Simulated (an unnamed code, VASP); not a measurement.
## TaS2: VASP beside the unnamed code

Wanted: the spread between two codes on one cell, functional and k mesh. The cell comes out of the VASP series on this material, whose earlier steps may have relaxed, scaled or displaced it; both programs get it as it stands.

Main program and level: unnamed code; plane waves, with VASP 6.6.1 beside it; single point at PBEsol and band structure at PBEsol, spin-orbit coupling.

## (1) Set-up

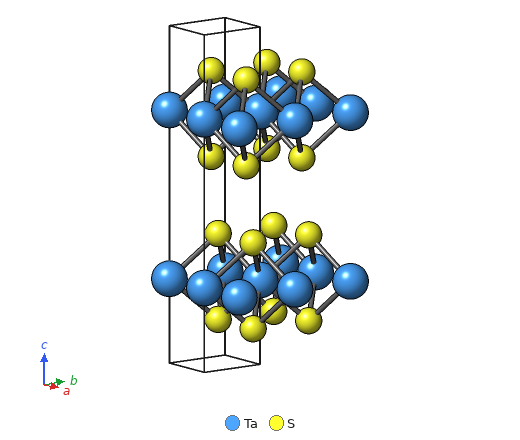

Start, viewed slightly off an axis; tantalum blue, sulfur yellow. 2×2×1 cells are drawn. Bonds to atoms that aren't drawn are left out. Some periodic images of atoms are drawn too.

## (2) the unnamed code: single point, PBEsol

The unnamed code runs on its default PAW (the set named soft_2) files.

A single point gives forces, pressure and levels at one fixed geometry, so differences don't come from the geometry; what else differs is listed under the comparison.

input.yaml

```yaml
crystal:
  lattice:
    - [3.2957885858, 0.0, 0.0]
    - [-1.6478942929, 2.8542366408, 0.0]
    - [0.0, 0.0, 12.2546584145]
  atoms:
    - { symbol: Ta, position: [0.0, 0.0, 0.25] }
    - { symbol: Ta, position: [0.0, 0.0, 0.75] }
    - { symbol: S, position: [0.3333333333, 0.6666666667, 0.1228084195] }
    - { symbol: S, position: [0.6666666667, 0.3333333333, 0.6228084195] }
    - { symbol: S, position: [0.3333333333, 0.6666666667, 0.3771915805] }
    - { symbol: S, position: [0.6666666667, 0.3333333333, 0.8771915805] }
hamiltonian:
  xc: pbesol
  pseudopotentials: { kind: paw }
kpoints:
  mp_grid: { grid: [10, 10, 3] }
scf:
  occupations: { method: gaussian, width: 0.05 }
  n_extra_bands: 5
output:
  forces: true
  stress: true
  eigenvalues: true
```

Launch:

```bash
$ dft run input.yaml --threads 4 --pin off --max-ram 9216MiB --backend cpu --events-out ev --progress --plain --runs-dir out
```

Numbers of over 12 decimals in the logs are rounded to 6 here.

Output:

```text
scf.n_extra_bands = 5 over 25 filled bands (N_el = 50.0): the run solves 30 bands
Engine: dft, x86_64-unknown-linux-gnu
Pseudopotentials: kind: paw
Pseudopotential: Ta, paw, valence charge 13, recommended cutoff 420 eV (normal), Ta.paw
Pseudopotential: S, paw, valence charge 6, recommended cutoff 420 eV (normal), S.paw
Functional definition: PBEsol
  exchange = pbesol_x
  correlation = pbesol_c
Crystal: 6 atoms, lattice volume = 115.279 Å³
Basis set: ecut = 420 eV, 2321 PW (Γ), exchange–correlation on 48×48×180 points (8 copies of the dense FFT grid, shifted against one another)
Bands: 30, of which v1, the nominal top of the filled ones, is band 25 counted from 1 (24 counted from 0)
Symmetry: 24 space group operations
Space group: P63/mmc (ITA 194), of the structure as read, at distance tolerance 4.9e-5 Å
k-points: 28 of 300
Non-local potential: Ta, projectors of the file, l = 0: 3, l = 1: 2, l = 2: 2, l = 3: 1
Non-local potential: S, projectors of the file, l = 0: 2, l = 1: 2, l = 2: 2
PAW form: soft (Blöchl's): semilocal exchange-correlation on the pseudo side does not see the compensation charge
PAW frozen core: Ta, regenerated for the run's functional, and the local potential with it (the file was generated under x = pbe(κ = 0.804, μ = 0.219515), c = pbe(β = 0.066725))
PAW frozen core: S, regenerated for the run's functional, and the local potential with it (the file was generated under x = pbe(κ = 0.804, μ = 0.219515), c = pbe(β = 0.066725))
PAW one-centre angular grid: Ta, 590 points (default); XC on 64 Gauss nodes
PAW one-centre angular grid: S, 110 points (default); XC on 64 Gauss nodes
Initial density: superposition of atomic densities (neutral atoms: chi_scale 0, normalization atom), corrected by the library's trained network
Initial wavefunctions: pseudopotential atomic-orbital guess
Functional: x = pbesol(κ = 0.804, μ = 0.123457), c = pbesol(β = 0.046)
SCF iter   1: F=—  HF=-23159.290995 eV  |F-HF|=—  |Δ(HF+E_count)|=         —  Δρ=6.42e-3  dr2=7.73e-2  ethr=1.77e-3  ⟨swp⟩=6.1  Hψ=3853  notcnv=0
preconditioner: auto → LDOS  [metal: Δε(μ)=0.031 eV  Ē_g=7.970 eV  σ=0.050 eV  W_gap=0.34  n_scr=26 (ndim 8)  ℏωp=20.2 eV  f_vac=0.012  D(μ)=6.73/eV (n_scr^D=66)  β→1.0]
SCF iter   2: F=—  HF=-23159.284766 eV  |F-HF|=—  |Δ(HF+E_count)|=   6.23e-3  Δρ=2.25e-3  dr2=6.28e-3  ethr=1.55e-4  ⟨swp⟩=2.6  Hψ=1556  notcnv=0  defer=19
SCF iter   3: F=—  HF=-23159.284502 eV  |F-HF|=—  |Δ(HF+E_count)|=   2.63e-4  Δρ=9.67e-4  dr2=2.25e-3  ethr=1.26e-5  ⟨swp⟩=2.6  Hψ=1298  notcnv=0  defer=19
SCF iter   4: F=—  HF=-23159.284081 eV  |F-HF|=—  |Δ(HF+E_count)|=   4.21e-4  Δρ=2.74e-4  dr2=1.66e-4  ethr=4.50e-6  ⟨swp⟩=2.1  Hψ=1236  notcnv=0  defer=19
SCF iter   5: F=—  HF=-23159.284063 eV  |F-HF|=—  |Δ(HF+E_count)|=   1.79e-5  Δρ=1.31e-4  dr2=2.19e-5  ethr=3.31e-7  ⟨swp⟩=2.0  Hψ=1210  notcnv=0  defer=19
SCF iter   6: F=—  HF=-23159.284054 eV  |F-HF|=—  |Δ(HF+E_count)|=   8.81e-6  Δρ=3.55e-5  dr2=9.69e-7  ethr=4.38e-8  ⟨swp⟩=2.0  Hψ=1296  notcnv=0  defer=19
SCF iter   7: F=-23159.284055 eV  HF=-23159.284055 eV  |F-HF|=3.64e-12  |Δ(HF+E_count)|=   3.76e-7  Δρ=9.38e-6  dr2=6.54e-8  ethr=2.00e-10  ⟨swp⟩=6.4  Hψ=4104  notcnv=0
SCF 1 converged in 7 iterations: F = -23159.284055 eV  dr2 = 6.54e-8
  greatest PAW one-centre occupation: 1.000 electrons in one spin orbital (limit 2), on the Ta atom at site 1 (counted from 0), in its partial waves of l = 0
SCF converged after 7 iterations
Free energy (F): -23159.284055 eV
Harris-Foulkes:  -23159.284055 eV  (|F-HF|=3.64e-12)
Internal energy: -23159.275639 eV  (E = F + TS)
E sigma→0 (E₀):  -23159.279847 eV
Entropy (-TS):   -0.008416 eV (-1.403 meV/atom)
Fermi energy:    9.595262 eV
--- Per-component energies (eV) ---
  E_band       = -380.974575
  E_kinetic    = 1161.745279
  E_local      = -2920.547507  (includes V_loc(G=0)·N_el)
  E_nonlocal   = 148.752425
  E_hartree    = 1119.568572
  E_xc         = -819.995208
  E_vxc        = -759.074927  (∫ρ·V_xc dr)
  E_paw        = -18882.067417  (= ΣΔE_a)
  E_vpaw       = -250.991325  (= ΣTr[D̂ρ^β])
  E_aug_tail   = 0.000314  (compensation charges beyond the density's cutoff)
  E_ewald      = -2967.407186
  E_core_change = 0.675090  (= ΣΔE_core)
  E_smearing   = -0.008416  (= −TS)
  E_closure    = 0.000000  (closes the sum)
  Σ components = -23159.284055   (vs F -23159.284055, Δ=0.00e0)
--- Forces (eV/Å), atoms counted from 1 ---
  atom   1  Ta    -0.00000000    -0.00000000     0.00000000
  atom   2  Ta    -0.00000000     0.00000000    -0.00000000
  atom   3  S      0.00000000    -0.00000000    -0.03765196
  atom   4  S      0.00000000     0.00000000    -0.03765196
  atom   5  S      0.00000000    -0.00000000     0.03765196
  atom   6  S      0.00000000     0.00000000     0.03765196
  max |Σ_I F_I| component: 1.39e-17 eV/Å
--- Stress (GPa, compression-positive) ---
       -0.281408       0.000000       0.000000
        0.000000      -0.281408      -0.000000
        0.000000      -0.000000      -0.018243
  P = ⅓ Tr σ = -0.1937 GPa (-1.937 kbar)
--- Band table (eV; the first three rows and the last of 28) ---
  k-point 0: bands = [... 21 lower, 8.3452, 8.3452, 9.2730, 10.1448, 11.2495, 12.8348, 12.8348, 12.9738, ... 1 higher]
  k-point 1: bands = [... 21 lower, 8.3381, 8.3381, 8.5263, 10.6546, 11.1060, 12.8525, 12.8525, 12.9099, ... 1 higher]
  k-point 2: bands = [... 21 lower, 8.1283, 8.2943, 9.3197, 10.1000, 10.8561, 12.6742, 12.8409, 12.8473, ... 1 higher]
  k-point 27: bands = [... 21 lower, 6.8816, 7.7514, 7.8799, 10.1491, 10.1501, 12.2491, 12.2868, 13.6153, ... 1 higher]
```

Wall time 1.1 s (4 threads of Intel Xeon Platinum 8559C (Emerald Rapids), shared host); peak memory 0.57 GiB.

The run ends at a pressure of -0.19 GPa, with forces up to 0.038 eV/Å.

## (3) VASP: single point, PBEsol

The same cell, functional, mesh and smearing now go to VASP, with its own data sets and cutoff.

Lines of VASP's logs that name or quote its potential files are left out.

INCAR

```
SYSTEM = TaS2
PREC = Accurate
ENCUT = 400
EDIFF = 1E-06
NELM = 100
ISMEAR = 0
SIGMA = 0.05
LREAL = .FALSE.
ALGO = Normal
GGA = PS
NBANDS = 71
LASPH = .TRUE.
LORBIT = 11
LWAVE = .FALSE.
LCHARG = .FALSE.
KPAR = 4
LOPTICS = .TRUE.
NEDOS = 1500
CSHIFT = 0.1
```

POSCAR

```
TaS2
1.0
    3.2957885858      0.0000000000      0.0000000000
   -1.6478942929      2.8542366408      0.0000000000
    0.0000000000      0.0000000000     12.2546584145
Ta S
2 4
Direct
    0.0000000000      0.0000000000      0.2500000000
    0.0000000000      0.0000000000      0.7500000000
    0.3333333333      0.6666666667      0.1228084195
    0.6666666667      0.3333333333      0.6228084195
    0.3333333333      0.6666666667      0.3771915805
    0.6666666667      0.3333333333      0.8771915805
```

KPOINTS

```
Automatic mesh
0
Gamma
10 10 3
0 0 0
```

PAW data sets: Ta_pv and S (PBE family, release 64).

Launch:

```bash
$ mpirun -np 4 vasp_std
```

Output:

```text
[banner, memory and clock lines left out]
running    4 mpi-ranks, on    1 nodes
 distrk:  each k-point on    1 cores,    4 groups
 distr:  one band on    1 cores,    1 groups

 POSCAR found type information on POSCAR TaS
 POSCAR found :  2 types and       6 ions
|                                                                             |
|               ----> ADVICE to this user running VASP <----                  |
|                                                                             |
|     You enforced a specific xc type in the INCAR file but a different       |
|     [... a line on the potential file left out ...]
|     I HOPE YOU KNOW WHAT YOU ARE DOING!                                     |
|                                                                             |

 LDA part: xc-table for (Slater+PW92), standard interpolation
 POSCAR, INCAR and KPOINTS ok, starting setup
 FFT: planning ... GRIDC
 FFT: planning ... GRID_SOFT
 FFT: planning ... GRID
 WAVECAR not read
 entering main loop
       N       E                     dE             d eps       ncg     rms          rms(c)
DAV:   1     0.320932927871E+03    0.32093E+03   -0.16493E+04  4040   0.498E+02
DAV:   2    -0.319022121523E+02   -0.35284E+03   -0.33123E+03  4541   0.176E+02
DAV:   3    -0.519094400435E+02   -0.20007E+02   -0.19617E+02  4867   0.426E+01
DAV:   4    -0.520981572801E+02   -0.18872E+00   -0.18857E+00  4752   0.419E+00
DAV:   5    -0.520999996627E+02   -0.18424E-02   -0.18423E-02  4688   0.427E-01    0.286E+01
DAV:   6    -0.495654378164E+02    0.25346E+01   -0.14687E+00  4782   0.692E+00    0.142E+01
DAV:   7    -0.493409562851E+02    0.22448E+00   -0.36014E-01  4235   0.285E+00    0.484E+00
DAV:   8    -0.492948355087E+02    0.46121E-01   -0.20451E-01  4397   0.155E+00    0.119E+00
DAV:   9    -0.492849745523E+02    0.98610E-02   -0.19547E-02  4521   0.584E-01    0.194E-01
DAV:  10    -0.492852883348E+02   -0.31378E-03   -0.42203E-03  4571   0.153E-01    0.243E-01
DAV:  11    -0.492852622700E+02    0.26065E-04   -0.86554E-05  4488   0.350E-02    0.137E-01
DAV:  12    -0.492853116257E+02   -0.49356E-04   -0.75884E-05  4356   0.266E-02    0.352E-02
DAV:  13    -0.492853027562E+02    0.88695E-05   -0.12544E-05  4494   0.156E-02    0.208E-02
DAV:  14    -0.492853027614E+02   -0.51818E-08   -0.20913E-06  4299   0.415E-03
   1 F= -.49285303E+02 E0= -.49281130E+02  d E =-.834549E-02
 optical routines
 imaginary and real dielectric function
 recalculating local potential from charge density
 direction            1
 direction            2
 direction            3
```

Parts of OUTCAR (step 3):

```text
ion  position               nearest neighbor table
   1  0.000  0.000  0.250-   3 2.46   5 2.46   3 2.46   5 2.46   3 2.46   5 2.46
   2  0.000  0.000  0.750-   4 2.46   6 2.46   4 2.46   6 2.46   4 2.46   6 2.46
   3  0.333  0.667  0.123-   1 2.46   1 2.46   1 2.46
   4  0.667  0.333  0.623-   2 2.46   2 2.46   2 2.46
   5  0.333  0.667  0.377-   1 2.46   1 2.46   1 2.46
   6  0.667  0.333  0.877-   2 2.46   2 2.46   2 2.46

  LATTYP: Found a hexagonal cell.
 ALAT       =     3.2957885858
 C/A-ratio  =     3.7182780677

 Subroutine GETGRP returns: Found 24 space group operations
 (whereof 12 operations were pure point group operations)

The static configuration has the point symmetry D_3d.
 The point group associated with its full space group is D_6h.

 Found     28 irreducible k-points:

   k-points           NKPTS =     28   k-points in BZ     NKDIM =     28   number of bands    NBANDS=     71

   dimension x,y,z NGX =    24 NGY =   24 NGZ =   80
   dimension x,y,z NGXF=    48 NGYF=   48 NGZF=  160

   ENCUT  =  400.0 eV  29.40 Ry    5.42 a.u.   5.37  5.37 19.98*2*pi/ulx,y,z

   NELECT =      46.0000    total number of electrons

 k-points in reciprocal lattice and weights: Automatic mesh
   0.00000000  0.00000000  0.00000000       0.003
   0.10000000  0.00000000  0.00000000       0.020
   0.20000000  0.00000000  0.00000000       0.020
   0.30000000  0.00000000  0.00000000       0.020
   0.40000000  0.00000000  0.00000000       0.020
   0.50000000  0.00000000  0.00000000       0.010
   0.10000000  0.10000000  0.00000000       0.020
   0.20000000  0.10000000  0.00000000       0.040
   0.30000000  0.10000000  0.00000000       0.040
[...]
0.40000000  0.20000000  0.33333333       0.040
   0.30000000  0.30000000  0.33333333       0.040

 average (electrostatic) potential at core
       1 -37.7983       2 -37.7983       3 -86.4736       4 -86.4736       5 -86.4736
       6 -86.4736

 E-fermi :   4.6388

 k-point     1 :       0.0000    0.0000    0.0000
  band No.  band energies     occupation
    ...
     18       3.3644      2.00000
     19       3.3644      2.00000
     20       3.3942      2.00000
     21       3.3942      2.00000
     22       4.3125      2.00000
     23       5.1888      0.00000
     24       6.2822      0.00000
     25       7.8885      0.00000
     26       7.8885      0.00000
     27       8.0228      0.00000
    ...

 k-point     2 :       0.1000    0.0000    0.0000
  band No.  band energies     occupation
    ...
     18       2.9068      2.00000
     19       3.1143      2.00000
     20       3.1769      2.00000
     21       3.3406      2.00000
     22       4.3563      2.00000
     23       5.1433      0.00000
     24       5.8915      0.00000
     25       7.7250      0.00000
     26       7.8900      0.00000
     27       7.9044      0.00000
    ...

 k-point     3 :       0.2000    0.0000    0.0000
  band No.  band energies     occupation
    ...
     18       2.6383      2.00000
     19       2.6890      2.00000
     20       2.7139      2.00000
     21       3.0371      2.00000
     22       4.1648      2.00000
     23       4.7790      0.00007
     24       5.1079      0.00000
     25       7.3141      0.00000
     26       7.7214      0.00000
     27       7.9589      0.00000
    ...

  Total       -0.1362865     -0.1362865      0.1006409      0.0000000      0.0000000      0.0000000
  in kB       -1.8941440     -1.8941440      1.3987318      0.0000000      0.0000000      0.0000000
  external PRESSURE =      -0.7965187 kB  Pullay stress =       0.0000000 kB

  energy-cutoff  :      400.00
  volume of cell :      115.28
      direct lattice vectors                 reciprocal lattice vectors
     3.295788586  0.000000000  0.000000000     0.303417520  0.175178187  0.000000000
    -1.647894293  2.854236641  0.000000000     0.000000000  0.350356374  0.000000000
     0.000000000  0.000000000 12.254658414     0.000000000  0.000000000  0.081601622

 POSITION                                       TOTAL-FORCE (eV/Angst)
 -----------------------------------------------------------------------------------
      0.00000      0.00000      3.06366        -0.000000     -0.000000     -0.000000
      0.00000      0.00000      9.19099        -0.000000     -0.000000     -0.000000
     -0.00000      1.90282      1.50498         0.000000      0.000000     -0.059229
      1.64789      0.95141      7.63230        -0.000000      0.000000     -0.059229
     -0.00000      1.90282      4.62235         0.000000     -0.000000      0.059229
      1.64789      0.95141     10.74968        -0.000000      0.000000      0.059229
 -----------------------------------------------------------------------------------
    total drift:                               -0.000000     -0.000000      0.000000

  FREE ENERGIE OF THE ION-ELECTRON SYSTEM (eV)
  ---------------------------------------------------
  free  energy   TOTEN  =       -49.2853027614 eV

  energy  without entropy=      -49.2769572747  energy(sigma->0) =      -49.28113002

 plasma frequency squared (from intraband transitions) (eV^2)
  --------------------------------------------------------------------------------------
      22.618       0.000       0.000
      -0.000      22.618       0.000
      -0.000       0.000       1.247

 total charge
# of ion       s       p       d       tot
------------------------------------------
    1        0.301   6.223   2.340   8.864
    2        0.301   6.223   2.340   8.864
    3        1.347   2.363   0.000   3.710
    4        1.347   2.363   0.000   3.710
    5        1.347   2.363   0.000   3.710
    6        1.347   2.363   0.000   3.710
--------------------------------------------------
tot          5.990  21.897   4.680  32.567

[... 3 further parts left out ...]
```

## (4) Comparison

Known differences besides the PAW data sets themselves: the data sets hold 50 valence electrons in the unnamed code (default PAW (the set named soft_2) files) and 46 in VASP; the cutoff is 420 eV in the unnamed code and 400 eV in VASP; the unnamed code makes its cores anew for this functional, VASP keeps those of its PBE data sets. Total energies have different zeros and are not compared.

Both answers:

| quantity | unnamed code | VASP | difference |
| --- | --- | --- | --- |
| pressure (GPa) | -0.19 | -0.08 | -0.11 |

Forces (eV/Å; atoms numbered as in POSCAR):

| atom | unnamed code x, y, z | VASP x, y, z |
| --- | --- | --- |
| Ta1 | 0.000, 0.000, 0.000 | 0.000, 0.000, 0.000 |
| Ta2 | 0.000, 0.000, 0.000 | 0.000, 0.000, 0.000 |
| S3 | 0.000, 0.000, -0.038 | 0.000, 0.000, -0.059 |
| S4 | 0.000, 0.000, -0.038 | 0.000, 0.000, -0.059 |
| S5 | 0.000, 0.000, 0.038 | 0.000, 0.000, 0.059 |
| S6 | 0.000, 0.000, 0.038 | 0.000, 0.000, 0.059 |

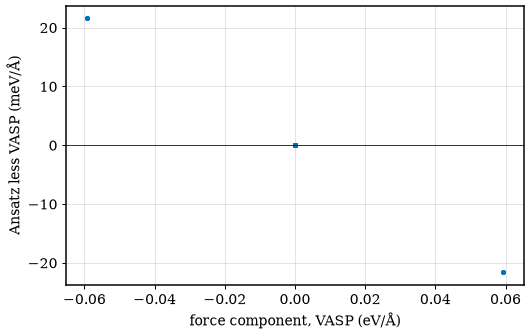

Difference of the force components against their size.

The forces differ by 10 meV/Å r.m.s., which is 36.4 % of the r.m.s. force of 0.03 eV/Å (both taken over all components). The unnamed code's pressure holds a Pulay correction of 0.02 GPa; VASP's holds none.

## (5) What moves the difference

An all-electron run, which needs no data sets, serves as referee.

| run | difference in pressure (GPa) |
| --- | --- |
| as above | -0.11 |
| unnamed code's all-electron LAPW method | -0.10 |

The further unnamed-code run took 18 s on 4 threads of Intel Xeon Platinum 8559C (Emerald Rapids), shared host.

## (6) the unnamed code: band structure, PBEsol, spin-orbit coupling

Levels along a path test the potential and the projectors away from the mesh points.

The cell comes out of the VASP series on this material, whose earlier steps may have relaxed, scaled or displaced it; both programs get it as it stands.

input.yaml, the sections that differ from step 2:

```yaml
hamiltonian:
  xc: pbesol
  pseudopotentials: { kind: paw_fr }
magnetization:
  noncollinear: true
  spin_orbit: true
kpoints:
  mp_grid: { grid: [6, 6, 2] }
  band_path:
    path:
      - [0.0, 0.0, 0.0]
      - [0.13333, 0.0, 0.0]
      - [0.3, 0.0, 0.0]
      - [0.46667, 0.0, 0.0]
      - [0.46667, 0.06667, 0.0]
      - [0.41111, 0.17778, 0.0]
      - [0.35556, 0.28889, 0.0]
      - [0.28889, 0.28889, 0.0]
      - [0.17778, 0.17778, 0.0]
      - [0.06667, 0.06667, 0.0]
      - [0.0, 0.0, 0.03333]
      - [0.0, 0.0, 0.2]
      - [0.0, 0.0, 0.36667]
      - [0.0, 0.0, 0.5]
      - [0.16667, 0.0, 0.5]
      - [0.3, 0.0, 0.5]
      - [0.46667, 0.0, 0.5]
      - [0.46667, 0.06667, 0.5]
      - [0.41111, 0.17778, 0.5]
      - [0.35556, 0.28889, 0.5]
      - [0.28889, 0.28889, 0.5]
      - [0.17778, 0.17778, 0.5]
      - [0.06667, 0.06667, 0.5]
      - [0.5, 0.0, 0.46667]
      - [0.5, 0.0, 0.3]
      - [0.5, 0.0, 0.13333]
      - [0.33333, 0.33333, 0.0]
      - [0.33333, 0.33333, 0.16667]
      - [0.33333, 0.33333, 0.33333]
      - [0.33333, 0.33333, 0.5]
    npoints: 1
scf:
  occupations: { method: gaussian, width: 0.05 }
  n_extra_bands: 18
# crystal, output: as in step 2
```

Launch:

```bash
$ dft run input.yaml --threads 4 --pin off --max-ram 9216MiB --backend cpu --events-out ev --progress --plain --runs-dir out
```

Output:

```text
[...]
non-collinear run that drives no moment, with spin-orbit: no starting moment large enough to seed its density (crystal.atoms[].spin), no starting occupations that ask for one, no magnetisation constraint and no magnetic field, so the semilocal B_xc is pinned to zero
Crystal: 6 atoms, lattice volume = 115.279 Å³
[...]
k-point 1: bands = [... 46 lower, 8.4056, 8.4056, 10.9208, 10.9208, 10.9208, 10.9208, 12.8273, 12.8273, ... 14 higher]
  k-point 2: bands = [... 46 lower, 9.2103, 9.2103, 9.9263, 9.9263, 10.3406, 10.3406, 12.3159, 12.3159, ... 14 higher]
  k-point 13: bands = [... 46 lower, 7.7821, 7.7821, 10.1668, 10.1668, 10.5017, 10.5017, 12.0432, 12.0432, ... 14 higher]
[key lines of the parts left out:]
SCF converged after 9 iterations
Magnetization: |M| = 0.0000 μB,  M = (+0.0000, +0.0000, +0.0000) μB
Free energy (F): -23203.538851 eV
Fermi energy:    9.569679 eV
P = ⅓ Tr σ = -0.2065 GPa (-2.065 kbar)
```

Elapsed: 9.7 s, on 4 threads; peak memory 0.95 GiB.

(Continued in part 2 of 2.)

[Lines on the potential files, build, host, timing and source positions are cut from VASP's logs without a mark.]

[Logs are printed without paths, hosts, clocks, repeated set-up lines and the standing remarks that a program may print on its own settings, such as how far it seeks lower states.]

[Hosts, paths, dates, database ids (printed as entryN), source tags and the programs' standing remarks are cut or masked in the printed files.]
